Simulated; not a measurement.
Run report: SiNH3O2, single-point calculation

System: SiNH3O2.
Method: RKS PBE0-D4/def2-TZVPP.

The geometry comes from this level: PBE0-D4/def2-TZVP.

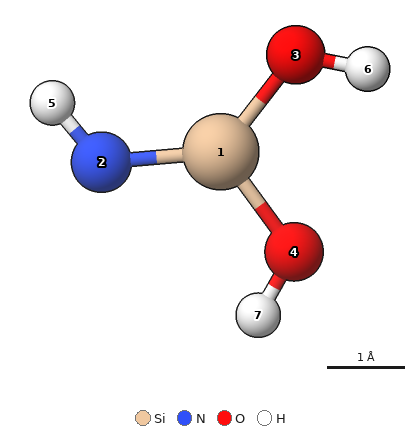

**Figure 1.** The structure (ball-and-stick view, seen on its broad side; atoms are numbered from 1 in the order of the input). Bond lengths as drawn: H–N 1.01 Å, H–O 0.96 Å, N–Si 1.58 Å and O–Si 1.62 Å.

### The input
```yaml
crystal:
  periodic: [false, false, false]
  atoms:
    - {symbol: Si, position_ang: [-0.966303, 1.030043, 0.159392]}
    - {symbol: N, position_ang: [-1.224007, 1.472083, -1.331606]}
    - {symbol: O, position_ang: [0.056286, 1.545209, 1.304057]}
    - {symbol: O, position_ang: [-1.821776, -0.175370, 0.830320]}
    - {symbol: H, position_ang: [-0.724958, 2.211677, -1.799605]}
    - {symbol: H, position_ang: [0.016109, 1.099161, 2.154123]}
    - {symbol: H, position_ang: [-2.472643, -0.571037, 0.244078]}
basis:
  gaussian: {orbitals: def2-TZVPP}
hamiltonian: {xc: pbe0, dispersion: d4}
output: {orbitals: {seedname: orbitals}}
```

Run as:
```bash
dft run in.yaml --threads 8 --pin off --events-out ev --progress --plain --max-ram 19148MiB
```

### What the program printed
```
Functional definition: PBE0
  name "PBE0"
  cite "Adamo & Barone, J. Chem. Phys. 110, 6158 (1999) doi:10.1063/1.478522"
  cite "Perdew, Burke & Ernzerhof, Phys. Rev. Lett. 77, 3865 (1996) doi:10.1103/PhysRevLett.77.3865"
  parent pbe
  parameter a = 0.25
  parameter kappa = 0.804
  parameter beta = 0.06672455060314922
  exchange = (1 - a)*pbe_x(kappa = kappa, mu = beta*pi^2/3) + a*exact_x
  correlation = pbe_c(beta = beta)
925 factors; their error is unknown
mean field evaluation 1: about -13491.5492 eV, gradient 9.1e1 eV
mean field evaluation 2: about -13463.4450 eV, gradient 1.4e2 eV
mean field evaluation 4: about -13505.8026 eV, gradient 1.1e1 eV
mean field evaluation 8: about -13506.0007 eV, gradient 2.2e-1 eV
mean field evaluation 16: about -13506.0008 eV, gradient 2.5e-5 eV
mean field -13506.00077765 eV, -496.3363738825 hartree, gradient 2.5e-5 eV, S^2 0.000000; 0 other end points of the search recorded, 0 dependent functions left out
reference -13506.00080325 eV, -496.3363748232 hartree; 20, 20 occupied and 157, 157 virtual orbitals, 925 factors
Total energy: -13506.10631334 eV, -496.3402522475 hartree
```

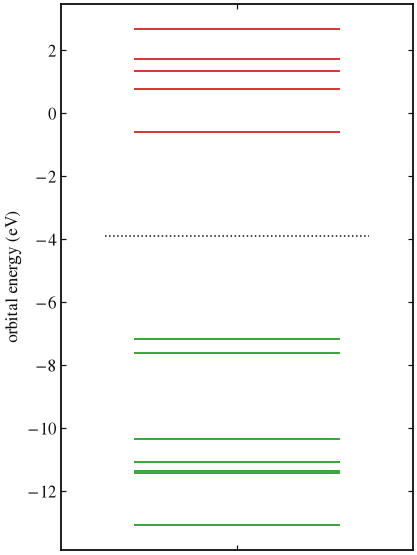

**Figure 2.** Orbital energies near the frontier; the dotted line parts filled from empty levels, and levels within 0.02 eV of each other stand side by side. Highest filled −7.18 eV, lowest empty −0.59 eV, 6.59 eV apart.

### Key numbers

```tsv
quantity	value
outcome	converged
total energy	−13506.1063 eV
mean-field energy	−13506.0008 eV
dispersion energy	−0.1055 eV
SCF solution under orbital rotations	stable
HOMO	−7.18 eV
LUMO	−0.59 eV
hardware	8 threads of Intel Xeon @ 2.50GHz, 31 GiB of memory available, shared host
wall time	0.95 s (CPU time 5.5 s)
peak memory	0.55 GiB
```
